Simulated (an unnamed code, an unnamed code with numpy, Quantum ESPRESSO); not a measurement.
# Quantum ESPRESSO and the unnamed code on the carriers of LiHF2, part 4 of 4

Wanted: the same band-edge quantities of LiHF2 from two programs at one cell.

Quantum ESPRESSO 7.5 and the unnamed code; DFT LDA, scalar-relativistic, plane waves, GBRV ultrasoft pseudopotentials (the session's first sound run).

So far, bulk modulus (GPa): step 6 (deformation potentials, Quantum ESPRESSO) 56.2.

**8. Modes, infrared intensities and the static constant, Quantum ESPRESSO**

The dynamical matrix is diagonalised with the sum rule, and the modes' dipoles give the ionic part of the static constant.

Input file dynmat.in:

```
&INPUT
  fildyn = 'g.dyn'
  asr    = 'simple'
  fileig = 'dynmat.eig'
  lperm  = .true.
/
```

Started as:

```console
dynmat.x -in dynmat.in > dynmat.out
```

Numbers of over 12 decimals in the logs are rounded to 6 here.

Output:

```text
[banner, memory and clock lines left out]
Program DYNMAT v.7.5

     Reading Dynamical Matrix from file g.dyn
     ...Force constants read
     ...epsilon and Z* read
     A direction for q was not specified:TO-LO splitting will be absent

     Polarizability (A^3 units)
     multiply by 0.752240 for Clausius-Mossotti correction
         2.218816    0.000000    0.000000
         0.000000    2.218816   -0.000000
         0.000000   -0.000000    2.930932

     IR activities are in (D/A)^2/amu units

# mode   [cm-1]    [THz]      IR
    1     -0.00   -0.0000    0.0000
    2      0.00    0.0000    0.0000
    3      0.00    0.0000    0.0000
    4    172.13    5.1604    0.0000
    5    172.13    5.1604    0.0000
    6    343.17   10.2878    4.3355
    7    343.17   10.2878    4.3355
    8    387.51   11.6172   11.0564
    9    688.00   20.6257    0.0000
   10   1098.81   32.9414    4.4509
   11   1098.81   32.9414    4.4509
   12   2019.16   60.5327   86.0507

Electronic dielectric permittivity tensor (relative, adimensional)
         1.892597    0.000000    0.000000
         0.000000    1.892597   -0.000000
         0.000000   -0.000000    2.179071

 ... with zone-center polar mode contributions
         4.657958    0.000000   -0.000000
         0.000000    4.657957   -0.000000
        -0.000000   -0.000000    8.647397

06 [cm-1]
 (  0.875091   0.000000     0.379883   0.000000    -0.000000   0.000000   )
 ( -0.165292   0.000000    -0.071755   0.000000    -0.000000   0.000000   )
 ( -0.155448   0.000000    -0.067481   0.000000     0.000000   0.000000   )
 ( -0.155448   0.000000    -0.067481   0.000000    -0.000000   0.000000   )
     freq (    8) =      11.617204 [THz] =     387.508205 [cm-1]
 (  0.000000   0.000000    -0.000000   0.000000    -0.951197   0.000000   )
 ( -0.000000   0.000000     0.000000   0.000000    -0.177593   0.000000   )
 ( -0.000000   0.000000     0.000000   0.000000     0.178445   0.000000   )
 ( -0.000000   0.000000     0.000000   0.000000     0.178445   0.000000   )
     freq (    9) =      20.625670 [THz] =     687.998306 [cm-1]
 ( -0.000000   0.000000     0.000000   0.000000     0.000000   0.000000   )
 (  0.000000   0.000000    -0.000000   0.000000     0.000000  -0.000000   )
 ( -0.000000   0.000000     0.000000  -0.000000    -0.707107   0.000000   )
 (  0.000000  -0.000000    -0.000000   0.000000     0.707107   0.000000   )
     freq (   10) =      32.941374 [THz] =    1098.805962 [cm-1]
 ( -0.001277   0.000000     0.000540   0.000000     0.000000   0.000000   )
 ( -0.920478   0.000000     0.388955   0.000000    -0.000000   0.000000   )
 (  0.024652   0.000000    -0.010417   0.000000    -0.000000   0.000000   )
 (  0.024652   0.000000    -0.010417   0.000000     0.000000   0.000000   )
     freq (   11) =      32.941374 [THz] =    1098.805962 [cm-1]
 ( -0.000540   0.000000    -0.001277   0.000000     0.000000   0.000000   )
 ( -0.388955   0.000000    -0.920478   0.000000    -0.000000   0.000000   )
 (  0.010417   0.000000     0.024652   0.000000     0.000000   0.000000   )
 (  0.010417   0.000000     0.024652   0.000000     0.000000   0.000000   )
     freq (   12) =      60.532746 [THz] =    2019.155050 [cm-1]
 (  0.000000   0.000000     0.000000   0.000000     0.045715   0.000000   )
 (  0.000000   0.000000     0.000000   0.000000    -0.998625   0.000000   )
 ( -0.000000   0.000000    -0.000000   0.000000     0.018142   0.000000   )
 ( -0.000000   0.000000    -0.000000   0.000000     0.018142   0.000000   )
 **************************************************************************
```

Unit eigenvectors of the mass-weighted matrix after the sum rule; no LO-TO term. The modes at Γ (shares of kinetic energy by element, %):

```csv
mode,frequency (cm⁻¹),symmetry,Li %,H %,F %
1,0.0,E_u L_3' I,15,2,83
2,0.0,E_u L_3' I,15,2,83
3,0.0,A_2u L_2' I,15,2,83
4,172.1,E_g L_3 R,0,0,100
5,172.1,E_g L_3 R,0,0,100
6,343.2,E_u L_3' I,85,0,15
7,343.2,E_u L_3' I,85,0,15
8,387.5,A_2u L_2' I,83,0,16
9,688.0,A_1g L_1 R,0,0,100
10,1098.8,E_u L_3' I,0,97,3
11,1098.8,E_u L_3' I,0,97,3
12,2019.2,A_2u L_2' I,1,97,1
```

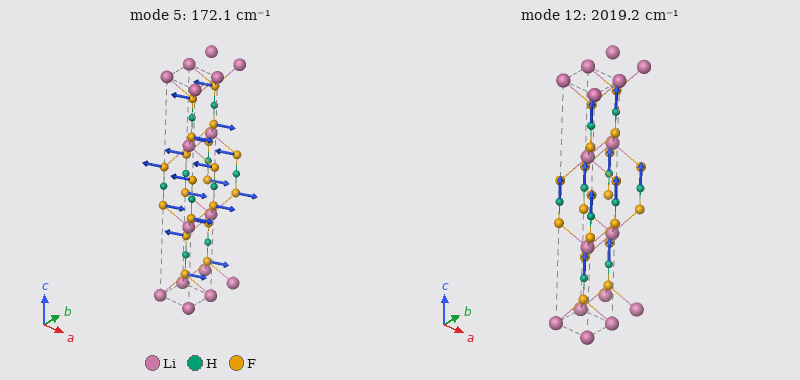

Displacement patterns of modes 5 and 12 at Γ; arrows are exaggerated. Bonds to atoms that aren't drawn are left out. 1×2×1 conventional cells are drawn. Some periodic images of atoms are drawn too.

Each mode apart, no LO-TO term. Lines of the infrared spectrum (strongest = 100):

```csv
position (cm⁻¹),lines merged,label,"IR intensity, relative"
172,2,E_g L_3 R,0.0
343,2,E_u L_3' I,10
388,1,A_2u L_2' I,13
688,1,A_1g L_1 R,0.0
1099,2,E_u L_3' I,10
2019,1,A_2u L_2' I,100
```

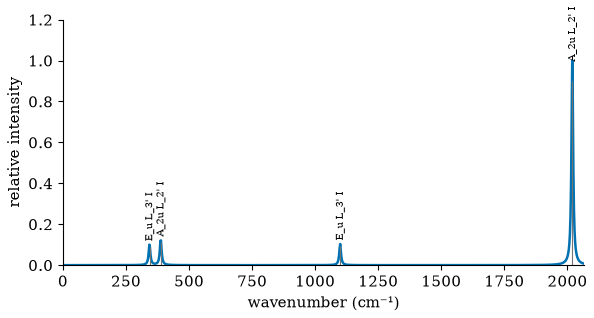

The infrared spectrum, broadened with Lorentzians of width 8 cm⁻¹; bars mark the lines.

ε₀ (ions relaxed, fixed cell):

```
4.66 0.00 0.00
0.00 4.66 0.00
0.00 0.00 8.65
```

**9. Bands over the whole zone, the unnamed code**

This step: DFT LDA, scalar-relativistic, plane waves, PAW; PAW set soft_1 (unnamed code).

Input file input.yaml:

```yaml
crystal:
  lattice:
    - [1.4415446583, 0.8322761967, 4.33939072]
    - [-1.4415446583, 0.8322761967, 4.33939072]
    - [0.0, -1.6645523928, 4.3393907201]
  atoms:
    - { symbol: Li, position: [0.0, 0.0, 0.0] }
    - { symbol: H, position: [0.5, 0.5, 0.5] }
    - { symbol: F, position: [0.412644505, 0.412644505, 0.412644505] }
    - { symbol: F, position: [0.587355495, 0.587355495, 0.587355495] }
kpoints:
  mp_grid: { grid: [9, 9, 9] }
  band_path:
    path:
      - [[0.0, 0.0, 0.0], [0.5, 0.5, 0.5], [0.80880962, 0.19119038, 0.5]]
      - [[0.5, -0.19119038, 0.19119038], [0.5, 0.0, 0.0], [0.0, 0.0, 0.0], [0.34559519, -0.34559519, 0.0]]
      - [[0.65440481, 0.0, 0.34559519], [0.5, 0.0, 0.5], [0.0, 0.0, 0.0]]
    npoints: 8
hamiltonian:
  xc: lda
  pseudopotentials: { kind: paw, paw: { folder: soft_1 }, xc_functional: pbe }
scf:
  occupations: { method: gaussian, width: 0.01 }
  n_extra_bands: 10
output:
  eigenvalues: true
  boltztrap: { nscf_kmesh: [12, 12, 12] }
checkpoint:
  read: start.run
  write: ck
  compress: false
  write_wavefunctions: false
  write_every: 100000
```

Started as:

```console
dft run input.yaml --threads 4 --pin off --max-ram 9216MiB --backend cpu --events-out ev --progress --plain --runs-dir out
```

Output:

```text
Warning: checkpoint.read: basis.fft_grid_basis: the saved state records [[1, -1, 0], [0, 1, 0], [0, -1, 1]]; without it this run's FFT boxes would lie on [[1, 0, -1], [0, 1, -1], [0, 0, 1]]; this run lays them on the saved basis, on which the saved density and orbitals are stored
scf.n_extra_bands = 10 over 9 filled bands (N_el = 18.0): the run solves 19 bands
Engine: dft, x86_64-unknown-linux-gnu
Pseudopotentials: kind: paw
[...]
--- Band table (eV; the first three rows and the last of 85) ---
  k-point 0: bands = [... 5 lower, -1.2226, -1.1516, -1.0469, -1.0469, 7.4146, 12.1460, 16.3489, 17.8252, ... 6 higher]
  k-point 1: bands = [... 5 lower, -1.2899, -1.2820, -1.0918, -1.0877, 7.8007, 12.5704, 16.2024, 17.5869, ... 6 higher]
  k-point 2: bands = [... 5 lower, -1.7191, -1.4209, -1.2127, -1.1949, 8.7310, 13.6308, 15.5628, 17.2746, ... 6 higher]
  k-point 84: bands = [... 5 lower, -1.7322, -1.4965, -0.9906, -0.8623, 8.6577, 12.0607, 15.0984, 18.4431, ... 6 higher]
[key lines of the parts left out:]
SCF converged after 2 iterations
Free energy (F): -1808.790821 eV
Fermi energy:    3.291115 eV
```

It took 0.87 s on 4 threads; peak memory 0.46 GiB.

This step gave:

```yaml
free_energy: -1808.7908 eV
energy_per_atom: -452.1977 eV
volume_per_atom: 7.809 Å³/atom
gap_on_the_ground_state_mesh: 8.247 eV
direct_gap_on_the_ground_state_mesh: 8.462 eV
```

The electronic bands at the labelled points (eV, zero at the Fermi level of the run; v1 is the highest filled band, c1 the lowest empty one):

```csv
point,v4,v3,v2,v1,c1
Γ,-4.51,-4.44,-4.34,-4.34,4.12
T,-4.72,-4.72,-4.12,-4.12,4.98
H2,-6.15,-5.81,-5.14,-4.72,9.84
jump to H0,-6.15,-5.81,-5.14,-4.72,9.84
L,-5.80,-4.95,-4.76,-4.70,7.61
Γ,-4.51,-4.44,-4.34,-4.34,4.12
S0,-6.06,-5.50,-5.47,-4.67,10.10
jump to S2,-6.06,-5.50,-5.47,-4.67,10.10
F,-5.86,-5.37,-5.30,-4.29,9.45
Γ,-4.51,-4.44,-4.34,-4.34,4.12
```

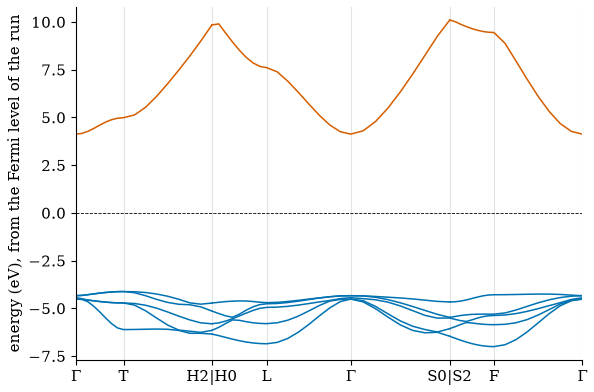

Electronic bands along the path; lines of filled and empty bands in two colours.

The path shows an indirect gap of 8.25 eV (valence top at T, conduction bottom at Γ). The least direct gap is 8.46 eV.

**10. Effective masses, the unnamed code**

input.yaml, the sections that differ from step 9:

```yaml
kpoints:
  mp_grid: { grid: [9, 9, 9] }
output:
  eigenvalues: true
  eigenstates:
    kpoints:
      - [0.0, 0.0, 0.0]
      - [0.001835432, -0.001835432, 0.0]
      - [0.001059687, 0.001059687, -0.002119374]
      - [0.005525084, 0.005525084, 0.005525084]
      - [0.002047158, -0.000548534, -0.001498624]
      - [0.000548534, -0.002047158, 0.001498624]
      - [0.00520467, 0.002608978, 0.003906824]
      - [-0.002608978, -0.00520467, -0.003906824]
      [... 151 more points cut here ...]
# crystal, hamiltonian, scf, checkpoint: as in step 9
```

Output:

```text
[...]
Crystal: 4 atoms, lattice volume = 31.237 Å³
Basis set: ecut = 420 eV, 615 PW (Γ), FFT grids on a1−a2, a2, −a2+a3
Bands: 19, of which v1, the nominal top of the filled ones, is band 9 counted from 1 (8 counted from 0)
Symmetry: 12 space group operations
[...]
k-points: 85 of 729
[...]
--- Band table (eV; the first three rows and the last of 85) ---
  k-point 0: bands = [... 5 lower, -1.2226, -1.1516, -1.0469, -1.0469, 7.4146, 12.1460, 16.3489, 17.8252, ... 6 higher]
  k-point 1: bands = [... 5 lower, -1.2899, -1.2820, -1.0918, -1.0877, 7.8007, 12.5704, 16.2024, 17.5869, ... 6 higher]
  k-point 2: bands = [... 5 lower, -1.7191, -1.4209, -1.2127, -1.1949, 8.7310, 13.6308, 15.5628, 17.2746, ... 6 higher]
  k-point 84: bands = [... 5 lower, -1.7322, -1.4965, -0.9906, -0.8623, 8.6577, 12.0607, 15.0984, 18.4431, ... 6 higher]
[key lines of the parts left out:]
SCF converged after 2 iterations
Free energy (F): -1808.790821 eV
Fermi energy:    3.291115 eV
```

Wall time 0.71 s (4 threads); peak memory 0.45 GiB; 2.4 s of CPU time.

This step gave:

```yaml
gap: 8.243 eV
least_direct_gap_at_the_extrema: 8.462 eV
```

Principal masses from central differences at 0.008 and 0.03 1/Å; none where several bands meet, where no mass tensor could be fitted or where the gap at the point is too small for a parabola. Band extrema:

```csv
band,point,k1,k2,k3,valleys in the zone,degeneracy,E - E_VBM (eV),direct gap there (eV),m1 (m_e),m2 (m_e),m3 (m_e),DOS mass of one valley (m_e),conductivity mass (m_e),non-parabolicity (1/eV)
conduction,Γ,0,0,0,1,1,8.243,8.462,0.753,0.753,0.809,0.771,0.77,-
valence,"(0.38,0.44,0.44)",0.3785,0.4433,0.4433,6,1,0,9.201,1.87,3.77,33.2,6.16,3.62,-
valence,T,-0.5,-0.5,-0.5,1,2,-0.0012,9.105,-,-,-,-,-,-
```

Cartesian directions of the cell. Directional masses, by row:

```csv
band,point,branch from the edge,offset from the edge (eV),m along 100 (m_e),m along 010 (m_e),m along 001 (m_e),m along 110 (m_e),m along 101 (m_e),m along 011 (m_e),m along 111 (m_e)
conduction,Γ,1,0,0.754,0.753,0.811,0.753,0.779,0.78,0.769
valence,"(0.38,0.44,0.44)",1,0,4.74,2.34,5.18,7.65,9.3,3.92,18.7
valence,"(0.38,0.44,0.44)",2,0.0884,2.31,4.3,5.45,1.97,2.23,3.45,1.84
valence,T,1,0,12,12.1,5.66,12,14.7,4.14,-
valence,T,2,0,1.71,1.71,5.66,1.71,2.26,3.72,1.79
```

The refined gap is 8.243 eV, 4 meV under the value on the ground-state mesh, which misses an extremum.

**11. Transport from the interpolated bands, the unnamed code**

This step: DFT LDA, scalar-relativistic, plane waves, PAW; PAW set soft_1 (unnamed code with numpy post-processing).

Numbers from this step:

```
hole density-of-states mass at 300 K     : 12.9 m_e, all valleys
electron density-of-states mass at 300 K : 0.764 m_e, all valleys; rough where light
gap used                                 : 8.243 eV
```

Mean of the diagonal. Seebeck coefficient against n-type doping:

```csv
n-type doping (cm^-3),300 K (μV/K),600 K (μV/K),900 K (μV/K)
1.0e17,-656,-746,-801
1.0e18,-458,-548,-603
3.0e18,-364,-454,-508
1.0e19,-263,-351,-405
3.0e19,-177,-260,-312
1.0e20,-98.2,-167,-215
3.0e20,-51.8,-98.5,-137
1.0e21,-24.9,-49.4,-72.7
```

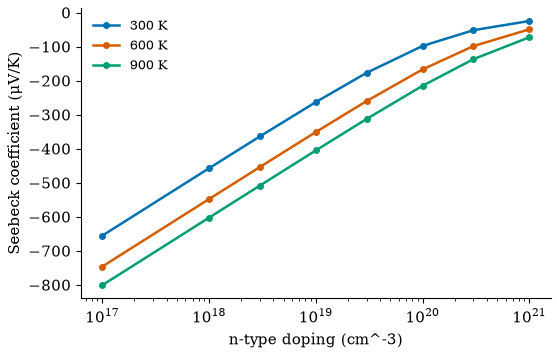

Seebeck coefficient against n-type doping.

Mean of the diagonal. The Seebeck coefficient by p-type doping:

```csv
p-type doping (cm^-3),300 K (μV/K),600 K (μV/K),900 K (μV/K)
1.0e17,996,1080,1126
1.0e18,797,882,928
3.0e18,703,787,833
1.0e19,599,683,729
3.0e19,504,588,634
1.0e20,401,485,531
3.0e20,308,391,436
1.0e21,209,289,334
```

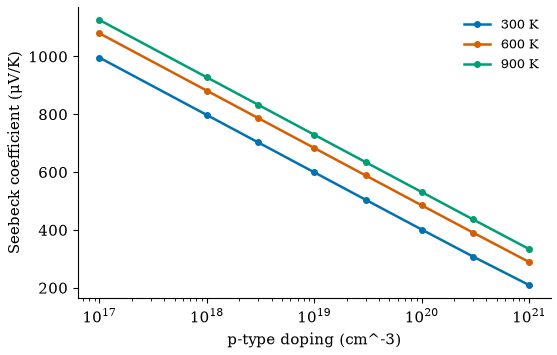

Seebeck coefficient against p-type doping.

Settings: bands on 12×12×12 points, 1086 star functions (5 a point), sums on 81×81×81; no shift of the gap.

The thermal density-of-states mass of electrons, 0.76 mₑ, agrees with 0.77 mₑ from the curvature and the valley count.

**12. Deformation potentials, the unnamed code**

Numbers from this step:

| Item | Value |
| --- | --- |
| modulus for uniform scaling (Voigt) | 69.4 GPa |
| conduction volume potential | -2.105 eV, from the deepest semicore band |
| valence volume potential | 2.814 eV, from the deepest semicore band |
| longitudinal constants | 85.4, 85.4, 246.6 GPa, along x, y and z of the run's Cartesian frame, ions relaxed |
| effective acoustic potentials | 2.22, 4.27 eV, electrons and holes, as the scattering model takes them: the volume part, with a shear part where a uniaxial potential or b and d were obtained; below cubic symmetry the r.m.s. over the strain directions that were run, each counted once |
| bulk modulus | 54.8 GPa |
| volume deformation potential of the gap | -4.919 eV, dE_gap/dlnV |
| pressure coefficient of the gap | 82.8 meV/GPa |

Central differences at +-0.005; hydro per unit volume strain; mean over a degenerate set; potential at the nuclei: smooth potential under a Gaussian of 0.2 Å, mean over atoms; neither reference gives absolute potentials. Deformation, by row:

```csv
strain,band,point,kx (Å⁻¹),ky (Å⁻¹),kz (Å⁻¹),"dE/d(strain), from the electrostatic potential at the nuclei (eV)",the same from the deepest semicore band (eV),lowest branch less the mean (eV),highest branch less the mean (eV)
hydro,conduction,Γ,0,0,0,-,-2.105,-,-
hydro,valence,"(0.38,0.44,0.44)",0.141,0.081,-0.611,-,2.814,-,-
xx,conduction,Γ,0,0,0,-,-3.136,-,-
xx,valence,"(0.38,0.44,0.44)",0.141,0.081,-0.611,-,1.874,-,-
xx,valence,"(0.38,0.44,0.44)",0,-0.163,-0.611,-,0.124,-,-
zz,conduction,Γ,0,0,0,-,-0.091,-,-
zz,valence,"(0.38,0.44,0.44)",0.141,0.081,-0.611,-,5.839,-,-
```

One per cent more volume, by uniform scaling, moves the gap of 8.24 eV by -49 meV.

**13. Zone-centre phonons and dielectric response, the unnamed code**

Phonons follow from the second derivative of the energy, found here by linear response.

This step: DFT LDA, scalar-relativistic, plane waves, PAW; PAW set soft_1 (unnamed code).

input.yaml, the sections that differ from step 10:

```yaml
scf:
  occupations: { method: fixed }
output:
  eigenvalues: true
phonons:
  method: dfpt
  dielectric: true
  rigid_motions: translations
# crystal, kpoints, hamiltonian: as in step 10
# checkpoint: removed
```

Output:

```text
[...]
Crystal: 4 atoms, lattice volume = 31.237 Å³
Basis set: ecut = 420 eV, 615 PW (Γ), exchange–correlation on 64×64×64 points (8 copies of the dense FFT grid, shifted against one another)
Bands: 13, of which v1, the nominal top of the filled ones, is band 9 counted from 1 (8 counted from 0)
Symmetry: 12 space group operations
k-points: 205 of 729 (irreducible under 2 space group operations, time reversal used)
[...]
optical modes at Γ + LO–TO along q̂ = [1.0000, 0.0000, 0.0000]:
      ω (cm⁻¹)  modes    IR ((D/Å)²/amu)
[...]
optical modes at Γ + LO–TO along q̂ = [0.0000, 1.0000, 0.0000]:
      ω (cm⁻¹)  modes    IR ((D/Å)²/amu)
[...]
optical modes at Γ + LO–TO along q̂ = [0.0000, 0.0000, 1.0000]:
      ω (cm⁻¹)  modes    IR ((D/Å)²/amu)
[...]
588.41      1             3.5358
        686.02      1             0.0000
       1107.64      2             8.6086
       2517.96      1            96.7707
[key lines of the parts left out:]
SCF converged after 8 iterations
Free energy (F): -1808.790822 eV
Fermi energy:    -0.832436 eV
```

The job ended after 12 s (4 threads; peak memory 0.72 GiB).

Numbers from this step:

```
VBM k       : 0.4444, 0.4444, 0.3333
CBM k       : 0, 0, 0
point group : -3m
```

ε∞:

```
1.90 0.00 0.00
0.00 1.90 0.00
0.00 0.00 2.18
```

ε₀ (ions relaxed, fixed cell):

```
 4.79  0.00  0.00
 0.00  4.79  0.00
 0.00  0.00 10.76
```

Born charge (rows field, columns displacement) (e), principal values of the symmetric part by kind of site:

```csv
atom,atoms with these values,low,middle,high,mean
Li1,1,1.06,1.06,1.07,1.06
H2,1,0.40,0.40,1.99,0.93
F3,2,-1.53,-0.73,-0.73,-1.00
```

In full for F3:

```
-0.73  0.00  0.00
 0.00 -0.73  0.00
 0.00  0.00 -1.53
```

The ions raise the dielectric constant from 1.99 to 6.78, as means over the axes. At Γ itself the modes leave out the LO-TO term; with it the longitudinal polar modes lie above their transverse partners.

**14. Outcome**

| Property | Result |
| --- | --- |
| gap | 8.20 (Quantum ESPRESSO), 8.24 (unnamed code) eV |
| electron conductivity mass | 0.764 (Quantum ESPRESSO), 0.77 (unnamed code) mₑ |
| Seebeck, n-type 1e19 cm⁻³, 300 K | -263 (Quantum ESPRESSO), -263 (unnamed code) µV/K |
| Seebeck, p-type 1e19 cm⁻³, 300 K | 599 (Quantum ESPRESSO), 599 (unnamed code) µV/K |
| volume deformation potential of the gap | -4.85 (Quantum ESPRESSO), -4.92 (unnamed code) eV |
| pressure coefficient of the gap | 79.5 (Quantum ESPRESSO), 82.8 (unnamed code) meV/GPa |
| bulk modulus | 56.2 (Quantum ESPRESSO), 54.8 (unnamed code) GPa |
| ε∞ | 1.99 (Quantum ESPRESSO), 1.99 (unnamed code) |
| static dielectric constant | 5.99 (Quantum ESPRESSO), 6.78 (unnamed code) |

**Reading.** The gaps differ by 45 meV. Among the quantities of the table that exceed 0.2 in their units, and the masses, the largest relative difference is in the static dielectric constant (12 %), and the median over these 9 is 0.8 %. The programs use different potentials, which explains part of the differences. Potentials of a single edge depend on each program's reference level, so only differences of edges are ranked here. The runs shown took, of CPU time, 50 s in the unnamed code, on shared hosts. The structure was relaxed in Quantum ESPRESSO beforehand. The strained runs behind the potentials are not shown. Semilocal functionals usually give gaps that are too small, and light masses that are too light along with them. A valley off the symmetry points is so flat that its masses mean little at room temperature. The PAW files were made for PBE, whichever functional acts on the valence electrons. Heavy hole masses rest on level differences of a few meV, which the changing plane-wave count disturbs at this cutoff; they can be off by a quarter. Below cubic symmetry pressure strains the axes unequally, so the pressure coefficient is built from the potentials along the axes and differs from −a/B.

[Launcher and loader lines and one remark on files are left out of these logs.]

[Logs are printed without paths, hosts, clocks, repeated set-up lines and the standing remarks that a program may print on its own settings, such as how far it seeks lower states.]

[Hosts, paths, dates, database ids (printed as entryN), source tags and the programs' standing remarks are cut or masked in the printed files.]
